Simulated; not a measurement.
# CH₃F₃OSi: a spread of methods and bases

Aim: run CH₃F₃OSi under a spread of inputs, and see what each costs and gives.

Program: an electronic-structure code, Gaussian basis. Level of theory: the settings change from run to run. These are calculated values, not measurements.

## 1. The geometry

An earlier PBE0-D4 in a triple-zeta def2 set relaxation fixed the geometry.

SMILES `CO[Si](F)(F)F`, 9 atoms, charge 0, spin multiplicity 1.

Atoms are counted from 1 here; the program's logs count them from 0.

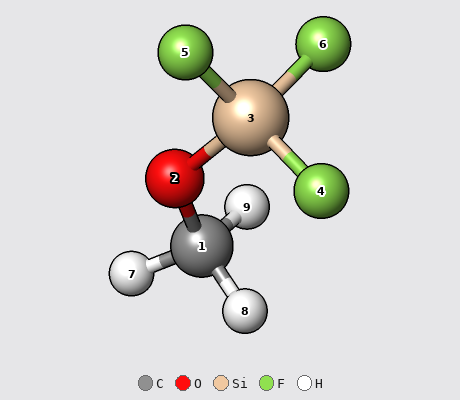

The geometry (carbon grey, oxygen red, silicon light orange, fluorine green, hydrogen white); atoms are numbered from 1 in the order of the file.

As a file:

```mol
CH3F3OSi
  3D, bonds by distance, orders not assigned

  9  8  0  0  0  0  0  0  0  0999 V2000
    0.2133   -1.1321    0.8013 C   0  0
    0.7327   -0.1455   -0.0732 O   0  0
   -0.0762    1.0400   -0.7721 Si  0  0
   -1.2280    0.5070   -1.7024 F   0  0
    0.9245    1.8736   -1.6415 F   0  0
   -0.7512    1.9986    0.2774 F   0  0
    1.0391   -1.7776    1.0982 H   0  0
   -0.5475   -1.7362    0.3005 H   0  0
   -0.2184   -0.6740    1.6948 H   0  0
  1  2  8  0
  2  3  8  0
  3  4  8  0
  3  5  8  0
  3  6  8  0
  1  7  8  0
  1  8  8  0
  1  9  8  0
M  END
```

## 2. r2SCAN/6-31++G**

This run has charge +1, multiplicity 2, restricted open-shell orbitals, D3(BJ) with three-body dispersion.

in.yaml

```yaml
crystal:
  periodic: [false, false, false]
  atoms:
    - {symbol: C, position_ang: [0.213319, -1.132090, 0.801293]}
    - {symbol: O, position_ang: [0.732731, -0.145525, -0.073242]}
    - {symbol: Si, position_ang: [-0.076173, 1.039994, -0.772130]}
    - {symbol: F, position_ang: [-1.227950, 0.506993, -1.702391]}
    - {symbol: F, position_ang: [0.924501, 1.873553, -1.641487]}
    - {symbol: F, position_ang: [-0.751167, 1.998593, 0.277445]}
    - {symbol: H, position_ang: [1.039137, -1.777566, 1.098204]}
    - {symbol: H, position_ang: [-0.547468, -1.736229, 0.300478]}
    - {symbol: H, position_ang: [-0.218431, -0.674026, 1.694829]}
basis:
  gaussian: {orbitals: "6-31++G**"}
total_charge: 1
magnetization: {spin_polarized: false, initial_magnetization: 1}
hamiltonian: {xc: {name: r2SCAN}, dispersion: d3bjatm}
output: {forces: true}
```

Run with:

```sh
dft run in.yaml --threads 4 --pin off --events-out ev --progress --plain --max-ram 10444MiB
```

Standard output:

```text
Functional definition: r2SCAN
  name "r2SCAN"
  cite "Furness, Kaplan, Ning, Perdew & Sun, J. Phys. Chem. Lett. 11, 8208 (2020) doi:10.1021/acs.jpclett.0c02405"
  cite "Furness, Kaplan, Ning, Perdew & Sun, J. Phys. Chem. Lett. 11, 9248 (2020) doi:10.1021/acs.jpclett.0c03077"
  parent r2scan
  parameter k0 = 0.174
  parameter k1 = 0.065
  parameter a1 = 4.9479
  exchange = r2scan_x(k0 = k0, k1 = k1, a1 = a1)
  correlation = r2scan_c
1225 factors; their error is unknown
mean field evaluation 1: about -19136.1318 eV, gradient 9.3e1 eV
mean field evaluation 2: about -19106.7497 eV, gradient 1.6e2 eV
mean field evaluation 4: about -19148.1781 eV, gradient 2.1e1 eV
mean field evaluation 8: about -19149.8949 eV, gradient 5.3e0 eV
mean field evaluation 16: about -19149.9704 eV, gradient 1.4e-1 eV
mean field evaluation 32: about -19144.4645 eV, gradient 3.7e1 eV
mean field evaluation 64: about -19149.7375 eV, gradient 8.6e0 eV
mean field -19149.91622890 eV, -703.7464411325 hartree, gradient 2.6e-5 eV, S^2 0.750000; 10 other end points of the search recorded, 0 dependent functions left out
the calculation of the forces begins
reference -19149.91625280 eV, -703.7464420110 hartree; 29, 28 occupied and 107, 108 virtual orbitals, 1225 factors
Total energy: -19149.95790800 eV, -703.7479728113 hartree
Atom 0 at     0.213319    -1.132090     0.801293 Å, force     2.323927    -0.229992    -0.317151 eV/Å
Atom 1 at     0.732731    -0.145525    -0.073242 Å, force     0.941827    -3.498110     2.396563 eV/Å
Atom 2 at    -0.076173     1.039994    -0.772130 Å, force    -2.425512     4.683989    -2.938755 eV/Å
Atom 3 at    -1.227950     0.506993    -1.702391 Å, force     0.095820    -0.807199     0.144321 eV/Å
Atom 4 at     0.924501     1.873553    -1.641487 Å, force     0.434801    -0.305281     0.126062 eV/Å
Atom 5 at    -0.751167     1.998593     0.277445 Å, force     0.226296    -0.398292     0.682780 eV/Å
Atom 6 at     1.039137    -1.777566     1.098204 Å, force     0.131057     0.031140    -0.074432 eV/Å
Atom 7 at    -0.547468    -1.736229     0.300478 Å, force    -0.936920     0.015123    -0.327142 eV/Å
Atom 8 at    -0.218431    -0.674026     1.694829 Å, force    -0.791296     0.508623     0.307753 eV/Å
Dipole moment:     0.156997    -1.287837     0.933736 e Å
```

Wall time 16 s (4 threads of Intel Xeon at 2.80GHz, shared host).

Largest force 6.038 eV/Å.

## 3. r2SCAN50/aug-pcseg-2

Set apart from the defaults: charge +1, multiplicity 2, restricted open-shell orbitals.

in.yaml, as its differences from that of step 2:

```diff
@@ -13,6 +13,6 @@
 basis:
-  gaussian: {orbitals: "6-31++G**"}
+  gaussian: {orbitals: aug-pcseg-2}
 total_charge: 1
 magnetization: {spin_polarized: false, initial_magnetization: 1}
-hamiltonian: {xc: {name: r2SCAN}, dispersion: d3bjatm}
+hamiltonian: {xc: {name: r2SCAN50}}
 output: {forces: true}
```

Launched as before.

Standard output:

```text
Functional definition: r2SCAN50
  name "r2SCAN50"
  cite "Bursch, Neugebauer, Ehlert & Grimme, J. Chem. Phys. 156, 134105 (2022) doi:10.1063/5.0086040"
  cite "Furness, Kaplan, Ning, Perdew & Sun, J. Phys. Chem. Lett. 11, 8208 (2020) doi:10.1021/acs.jpclett.0c02405"
  cite "Furness, Kaplan, Ning, Perdew & Sun, J. Phys. Chem. Lett. 11, 9248 (2020) doi:10.1021/acs.jpclett.0c03077"
  parent r2scan
  parameter a = 0.5
  parameter k0 = 0.174
  parameter k1 = 0.065
  parameter a1 = 4.9479
  exchange = (1 - a)*r2scan_x(k0 = k0, k1 = k1, a1 = a1) + a*exact_x
  correlation = r2scan_c
1663 factors; their error is unknown
mean field evaluation 1: about -19143.1615 eV, gradient 7.8e1 eV
mean field evaluation 2: about -19135.1951 eV, gradient 9.6e1 eV
mean field evaluation 4: about -19151.6815 eV, gradient 1.1e1 eV
mean field evaluation 8: about -19152.2178 eV, gradient 1.2e0 eV
mean field evaluation 16: about -19152.3841 eV, gradient 1.5e-3 eV
mean field evaluation 32: about -19152.3841 eV, gradient 2.4e-5 eV
mean field -19152.38410385 eV, -703.8371338644 hartree, gradient 2.4e-5 eV, S^2 0.750000; 2 other end points of the search recorded, 0 dependent functions left out
the calculation of the forces begins
reference -19152.38411781 eV, -703.8371343774 hartree; 29, 28 occupied and 320, 321 virtual orbitals, 1663 factors
Total energy: -19152.38411781 eV, -703.8371343774 hartree
Atom 0 at     0.213319    -1.132090     0.801293 Å, force     1.961618    -0.595538     0.032902 eV/Å
Atom 1 at     0.732731    -0.145525    -0.073242 Å, force     0.736360    -3.757007     2.647192 eV/Å
Atom 2 at    -0.076173     1.039994    -0.772130 Å, force    -3.842873     6.565960    -4.023758 eV/Å
Atom 3 at    -1.227950     0.506993    -1.702391 Å, force     1.712260    -0.241402     1.427690 eV/Å
Atom 4 at     0.924501     1.873553    -1.641487 Å, force    -0.755384    -1.449932     1.276312 eV/Å
Atom 5 at    -0.751167     1.998593     0.277445 Å, force     1.220772    -1.776112    -0.613360 eV/Å
Atom 6 at     1.039137    -1.777566     1.098204 Å, force    -0.198894     0.348083    -0.232027 eV/Å
Atom 7 at    -0.547468    -1.736229     0.300478 Å, force    -0.423326     0.426721    -0.289535 eV/Å
Atom 8 at    -0.218431    -0.674026     1.694829 Å, force    -0.410532     0.479229    -0.225417 eV/Å
Dipole moment:     0.283306    -1.366324     0.963330 e Å
```

Wall time 49 s (4 threads of Intel Xeon at 2.80GHz, shared host); peak memory 2.3 GiB.

Largest force 8.606 eV/Å.

## 4. r2SCAN50/def2-mTZVP

This run has unrestricted orbitals.

in.yaml, as its differences from that of step 3:

```diff
@@ -13,5 +13,4 @@
 basis:
-  gaussian: {orbitals: aug-pcseg-2}
-total_charge: 1
-magnetization: {spin_polarized: false, initial_magnetization: 1}
+  gaussian: {orbitals: def2-mTZVP}
+magnetization: {spin_polarized: true, initial_magnetization: 0}
 hamiltonian: {xc: {name: r2SCAN50}}
```

The command is unchanged.

Standard output:

```text
Functional definition: r2SCAN50
  name "r2SCAN50"
  cite "Bursch, Neugebauer, Ehlert & Grimme, J. Chem. Phys. 156, 134105 (2022) doi:10.1063/5.0086040"
  cite "Furness, Kaplan, Ning, Perdew & Sun, J. Phys. Chem. Lett. 11, 8208 (2020) doi:10.1021/acs.jpclett.0c02405"
  cite "Furness, Kaplan, Ning, Perdew & Sun, J. Phys. Chem. Lett. 11, 9248 (2020) doi:10.1021/acs.jpclett.0c03077"
  parent r2scan
  parameter a = 0.5
  parameter k0 = 0.174
  parameter k1 = 0.065
  parameter a1 = 4.9479
  exchange = (1 - a)*r2scan_x(k0 = k0, k1 = k1, a1 = a1) + a*exact_x
  correlation = r2scan_c
1116 factors; integrals over basis functions are off by at most 1.0e-3 eV
mean field evaluation 1: about -19158.9471 eV, gradient 4.1e1 eV
mean field evaluation 2: about -19159.3936 eV, gradient 4.0e1 eV
mean field evaluation 4: about -19163.7431 eV, gradient 1.2e0 eV
mean field evaluation 8: about -19163.7862 eV, gradient 2.3e-2 eV
mean field -19163.78618926 eV, -704.2561527746 hartree, gradient 2.1e-5 eV, S^2 0.000000; 0 other end points of the search recorded, 0 dependent functions left out
the calculation of the forces begins
reference -19163.78619605 eV, -704.2561530242 hartree; 29, 29 occupied and 102, 102 virtual orbitals, 1116 factors
Total energy: -19163.78619605 eV, -704.2561530242 hartree
Atom 0 at     0.213319    -1.132090     0.801293 Å, force    -0.013485    -0.033675     0.028538 eV/Å
Atom 1 at     0.732731    -0.145525    -0.073242 Å, force    -0.390184     0.131724    -0.003357 eV/Å
Atom 2 at    -0.076173     1.039994    -0.772130 Å, force     0.037881    -0.004708    -0.005912 eV/Å
Atom 3 at    -1.227950     0.506993    -1.702391 Å, force     0.400335     0.210283     0.337115 eV/Å
Atom 4 at     0.924501     1.873553    -1.641487 Å, force    -0.383331    -0.262109     0.289826 eV/Å
Atom 5 at    -0.751167     1.998593     0.277445 Å, force     0.224902    -0.338374    -0.391136 eV/Å
Atom 6 at     1.039137    -1.777566     1.098204 Å, force    -0.265696     0.224273    -0.108354 eV/Å
Atom 7 at    -0.547468    -1.736229     0.300478 Å, force     0.246107     0.202191     0.143991 eV/Å
Atom 8 at    -0.218431    -0.674026     1.694829 Å, force     0.143471    -0.129606    -0.290711 eV/Å
Dipole moment:    -0.023602    -0.437977     0.337390 e Å
```

Run time: 4.4 s. Hardware: 4 threads of Intel Xeon at 2.80GHz, shared host.

Largest force 0.564 eV/Å, dipole 2.66 D, ⟨S²⟩ 0.000.

## 5. revPBE/aug-cc-pVTZ

Options: D3(BJ) dispersion, high accuracy.

in.yaml, as its differences from that of step 4:

```diff
@@ -13,5 +13,4 @@
 basis:
-  gaussian: {orbitals: def2-mTZVP}
-magnetization: {spin_polarized: true, initial_magnetization: 0}
-hamiltonian: {xc: {name: r2SCAN50}}
-output: {forces: true}
+  gaussian: {orbitals: aug-cc-pVTZ}
+hamiltonian: {xc: {name: revPBE}, dispersion: d3bj}
+accuracy: high
```

Launched as before.

Standard output:

```text
Functional definition: revPBE
  name "revPBE"
  cite "Zhang & Yang, Phys. Rev. Lett. 80, 890 (1998) doi:10.1103/PhysRevLett.80.890"
  cite "Perdew, Burke & Ernzerhof, Phys. Rev. Lett. 77, 3865 (1996) doi:10.1103/PhysRevLett.77.3865"
  parameter kappa = 1.245
  parameter beta = 0.06672455060314922
  exchange = pbe_x(kappa = kappa, mu = beta*pi^2/3)
  correlation = pbe_c(beta = beta)
5428 factors; integrals over basis functions are off by at most 3.2e-9 eV
mean field evaluation 1: about -19155.5991 eV, gradient 8.3e1 eV
mean field evaluation 2: about -19130.0221 eV, gradient 1.5e2 eV
mean field evaluation 4: about -19166.5952 eV, gradient 9.6e0 eV
mean field evaluation 8: about -19166.7222 eV, gradient 8.5e-1 eV
mean field evaluation 16: about -19166.7237 eV, gradient 1.6e-5 eV
mean field -19166.72365873 eV, -704.3641027862 hartree, gradient 2.5e-8 eV, S^2 0.000000; 0 other end points of the search recorded, 0 dependent functions left out
reference -19166.72366713 eV, -704.3641030951 hartree; 29, 29 occupied and 320, 320 virtual orbitals, 5428 factors
Total energy: -19167.11092761 eV, -704.3783346553 hartree
```

Wall time 25 s (4 threads of Intel Xeon at 2.80GHz, shared host); peak memory 3.9 GiB.

## 6. B97M-V/aug-pcseg-2

Options: a point charge of 2.00 e beside it, high accuracy.

in.yaml, as its differences from that of step 5:

```diff
@@ -13,4 +13,4 @@
 basis:
-  gaussian: {orbitals: aug-cc-pVTZ}
-hamiltonian: {xc: {name: revPBE}, dispersion: d3bj}
+  gaussian: {orbitals: aug-pcseg-2, point_charges: [{charge: 2.00, position_ang: [4.022, -0.552, -0.831]}]}
+hamiltonian: {xc: {name: B97M-V}}
 accuracy: high
```

Launched as before.

Standard output:

```text
Functional definition: B97M-V
  name "B97M-V"
  cite "Mardirossian & Head-Gordon, J. Chem. Phys. 142, 074111 (2015) doi:10.1063/1.4907719"
  cite "Becke, J. Chem. Phys. 107, 8554 (1997) doi:10.1063/1.475007"
  cite "Vydrov & Van Voorhis, J. Chem. Phys. 133, 244103 (2010) doi:10.1063/1.3521275"
  # Of w^i u^j: cxij and so on, Table III.
  parameter cx00 = 1.000
  parameter cx01 = 1.308
  parameter cx02 = 1.901
  parameter cx10 = 0.416
  parameter cx11 = 3.070
  parameter css00 = 1.000
  parameter css02 = -1.855
  parameter css10 = -5.668
  parameter css32 = -20.497
  parameter css42 = -20.364
  parameter cos00 = 1.000
  parameter cos01 = 1.573
  parameter cos03 = -6.298
  parameter cos10 = 2.535
  parameter cos32 = -6.427
  parameter b = 6.0
  parameter c = 0.01
  gx(w, u) = cx00 + cx01*u + cx02*u^2 + (cx10 + cx11*u)*w
  gss(w, u) = css00 + css02*u^2 + css10*w + (css32*w^3 + css42*w^4)*u^2
  gos(w, u) = cos00 + cos01*u + cos03*u^3 + cos10*w + cos32*w^3*u^2
  exchange = spin_sum(e_x_unif_s*gx(b97_w, b97_u_x))
  correlation = spin_sum(e_c_pw_mod_same_spin*gss(b97_w, b97_u_same))
      + integral(e_c_pw_mod_opposite_spin*gos(b97_w_opposite, b97_u_opposite)) + vv10(b, c)
5470 factors; integrals over basis functions are off by at most 3.5e-9 eV
mean field evaluation 1: about -19158.7153 eV, gradient 7.7e1 eV
mean field evaluation 2: about -19114.2677 eV, gradient 1.5e2 eV
mean field evaluation 4: about -19160.5741 eV, gradient 3.9e1 eV
mean field evaluation 8: about -19161.9931 eV, gradient 3.5e1 eV
mean field evaluation 16: about -19169.8823 eV, gradient 1.0e0 eV
mean field evaluation 32: about -19169.8939 eV, gradient 2.2e-7 eV
mean field evaluation 64: about -19169.7073 eV, gradient 3.0e0 eV
mean field -19169.89394024 eV, -704.4806084829 hartree, gradient 3.7e-8 eV, S^2 0.000000; 4 other end points of the search recorded, 0 dependent functions left out
reference -19169.89394998 eV, -704.4806088410 hartree; 29, 29 occupied and 320, 320 virtual orbitals, 5470 factors
Total energy: -19169.89394998 eV, -704.4806088410 hartree
```

Run time: 4.3 min. Hardware: 4 threads of Intel Xeon at 2.80GHz, shared host; peak memory 4.8 GiB.

## 7. B2GP-PLYP/def2-mTZVPP

Set apart from the defaults: coordinates scaled by 1.05.

in.yaml

```yaml
crystal:
  periodic: [false, false, false]
  atoms:
    - {symbol: C, position_ang: [0.223985, -1.188694, 0.841357]}
    - {symbol: O, position_ang: [0.769368, -0.152801, -0.076904]}
    - {symbol: Si, position_ang: [-0.079982, 1.091994, -0.810737]}
    - {symbol: F, position_ang: [-1.289348, 0.532342, -1.787510]}
    - {symbol: F, position_ang: [0.970727, 1.967230, -1.723562]}
    - {symbol: F, position_ang: [-0.788725, 2.098523, 0.291317]}
    - {symbol: H, position_ang: [1.091094, -1.866444, 1.153114]}
    - {symbol: H, position_ang: [-0.574841, -1.823040, 0.315502]}
    - {symbol: H, position_ang: [-0.229352, -0.707727, 1.779571]}
basis:
  gaussian: {orbitals: def2-mTZVPP}
hamiltonian: {xc: {name: B2GP-PLYP}}
output: {forces: true}
```

Same command.

Standard output:

```text
Functional definition: B2GP-PLYP
  name "B2GP-PLYP"
  cite "Karton, Tarnopolsky, Lamère, Schatz & Martin, J. Phys. Chem. A 112, 12868 (2008) doi:10.1021/jp801805p"
  cite "Becke, Phys. Rev. A 38, 3098 (1988) doi:10.1103/PhysRevA.38.3098"
  cite "Lee, Yang & Parr, Phys. Rev. B 37, 785 (1988) doi:10.1103/PhysRevB.37.785"
  parameter a = 0.65
  parameter c = 0.36
  exchange = (1 - a)*b88_x + a*exact_x
  correlation = (1 - c)*lyp_c + c*(mp2_os + mp2_ss)
1412 factors; integrals over basis functions are off by at most 9.8e-4 eV
mean field evaluation 1: about -19140.5574 eV, gradient 5.7e1 eV
mean field evaluation 2: about -19140.5708 eV, gradient 5.7e1 eV
mean field evaluation 4: about -19145.3573 eV, gradient 2.7e0 eV
mean field evaluation 8: about -19145.3740 eV, gradient 2.7e-1 eV
mean field evaluation 16: about -19145.3742 eV, gradient 8.3e-5 eV
mean field -19145.37416855 eV, -703.5795234935 hartree, gradient 3.1e-6 eV, S^2 0.000000; 0 other end points of the search recorded, 0 dependent functions left out
10 core orbitals not correlated: weight in the atoms' cores, before any rotation towards them, 1.000 or more for the frozen orbitals, at most 0.000 for the correlated occupied ones
reference -19145.37427054 eV, -703.5795272417 hartree; 19, 19 occupied and 128, 128 virtual orbitals, 1412 factors
second order -34.29532680 eV of doubles, -0.00000000 eV of singles
the calculation of the forces begins
Total energy: -19157.72058819 eV, -704.0332460467 hartree
Atom 0 at     0.223985    -1.188694     0.841357 Å, force    -0.356003    -0.290968     0.307766 eV/Å
Atom 1 at     0.769368    -0.152801    -0.076904 Å, force    -1.550238     0.635075    -0.099394 eV/Å
Atom 2 at    -0.079982     1.091994    -0.810737 Å, force    -0.038637    -0.117420     0.098898 eV/Å
Atom 3 at    -1.289348     0.532342    -1.787510 Å, force     1.739432     0.851078     1.394529 eV/Å
Atom 4 at     0.970727     1.967230    -1.723562 Å, force    -1.582552    -1.321680     1.377237 eV/Å
Atom 5 at    -0.788725     2.098523     0.291317 Å, force     1.011618    -1.423779    -1.625261 eV/Å
Atom 6 at     1.091094    -1.866444     1.153114 Å, force    -1.241189     1.213711    -0.631973 eV/Å
Atom 7 at    -0.574841    -1.823040     0.315502 Å, force     1.273292     1.081135     0.709676 eV/Å
Atom 8 at    -0.229352    -0.707727     1.779571 Å, force     0.744276    -0.627152    -1.531477 eV/Å
Dipole moment:    -0.027745    -0.477378     0.368261 e Å
```

It took 7 s on 4 threads of Intel Xeon at 2.80GHz, shared host; peak memory 0.57 GiB.

Largest force 2.480 eV/Å, dipole 2.90 D.

## 8. B3LYP/6-31G*

Options: atoms shaken by 0.15 Å, the search for lower states set to full.

in.yaml

```yaml
crystal:
  periodic: [false, false, false]
  atoms:
    - {symbol: C, position_ang: [0.340859, -1.011656, 1.071204]}
    - {symbol: O, position_ang: [0.910116, -0.367355, -0.123872]}
    - {symbol: Si, position_ang: [-0.091672, 0.847266, -0.463366]}
    - {symbol: F, position_ang: [-1.260747, 0.576469, -1.696433]}
    - {symbol: F, position_ang: [0.940613, 1.875109, -1.801496]}
    - {symbol: F, position_ang: [-0.503648, 2.189797, 0.321099]}
    - {symbol: H, position_ang: [1.291562, -1.820224, 1.095471]}
    - {symbol: H, position_ang: [-0.482823, -1.681674, 0.407994]}
    - {symbol: H, position_ang: [-0.313458, -0.702969, 1.429691]}
basis:
  gaussian: {orbitals: "6-31G*"}
hamiltonian: {xc: {name: B3LYP}}
scf: {lower_state_search: full}
```

The command is unchanged.

Standard output:

```text
Functional definition: B3LYP
  name "B3LYP"
  cite "Stephens, Devlin, Chabalowski & Frisch, J. Phys. Chem. 98, 11623 (1994) doi:10.1021/j100096a001"
  cite "Becke, Phys. Rev. A 38, 3098 (1988) doi:10.1103/PhysRevA.38.3098"
  cite "Lee, Yang & Parr, Phys. Rev. B 37, 785 (1988) doi:10.1103/PhysRevB.37.785"
  cite "Vosko, Wilk & Nusair, Can. J. Phys. 58, 1200 (1980) doi:10.1139/p80-159"
  parameter a0 = 0.2
  parameter ax = 0.72
  parameter ac = 0.81
  exchange = (1 - a0 - ax)*slater_x + ax*b88_x + a0*exact_x
  correlation = (1 - ac)*vwn_rpa_c + ac*lyp_c
1028 factors; their error is unknown
mean field evaluation 1: about -19151.0332 eV, gradient 6.8e1 eV
mean field evaluation 2: about -19135.0248 eV, gradient 1.2e2 eV
mean field evaluation 4: about -19159.1019 eV, gradient 5.5e0 eV
mean field evaluation 8: about -19159.1454 eV, gradient 2.3e-1 eV
mean field evaluation 16: about -19159.1455 eV, gradient 4.3e-5 eV
mean field -19159.14546204 eV, -704.0856091948 hartree, gradient 4.3e-5 eV, S^2 0.000000; 1 other end points of the search recorded, 0 dependent functions left out
reference -19159.14568399 eV, -704.0856173511 hartree; 29, 29 occupied and 71, 71 virtual orbitals, 1028 factors
Total energy: -19159.14568399 eV, -704.0856173511 hartree
```

Wall time 1.2 s (4 threads of Intel Xeon at 2.80GHz, shared host).

[end of part 1 of 2]
